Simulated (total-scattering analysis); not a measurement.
# Simulated diffraction from liquid Fe₄₉Ni₃₀Cr₂₂

The sample is liquid Fe₄₉Ni₃₀Cr₂₂ at 2120 K, 600 atoms in a periodic box. The method: classical molecular dynamics, 2NN MEAM potential (Wang, Kwon, Kim and Lee, npj Comput. Mater. 9, 60 (2023)). The density is 8.72 g/cm³, the mean pressure 40.1 GPa. All curves are averages over 8.0 ps. How it was made: 600 atoms placed at random at 7.1 g/cm³, melted at 2940 K for 8 ps, cooled at 200 K/ps. Whether it lies above its melting point isn't tested.

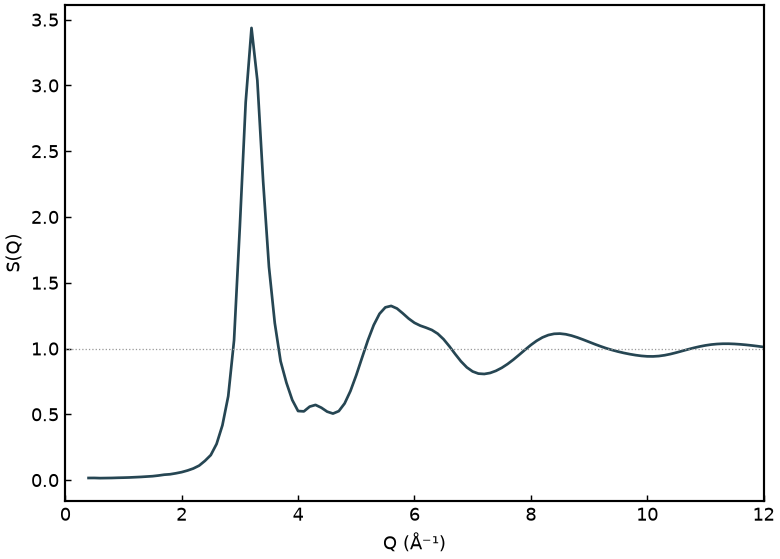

S(Q) has its highest peak at Q = 3.21 Å⁻¹, where it reaches about 3.4. The neutron curve nearly falls on the X-ray one that is drawn, although some pairs have other weights for each. The nearest neighbours lie 2.36 Å apart, so the product of peak position and distance is 7.6. For close-packed liquid metals it lies between 7.3 and 7.8. Further peaks follow at 5.6 and 8.5 Å⁻¹, lower and lower as S(Q) settles to 1.

Measured cost: 2.7 min on 1 thread of Arm Neoverse V1, shared host (LAMMPS, dynamics of 13653 steps in all, Cr43Fe98Ni59, 600 atoms).
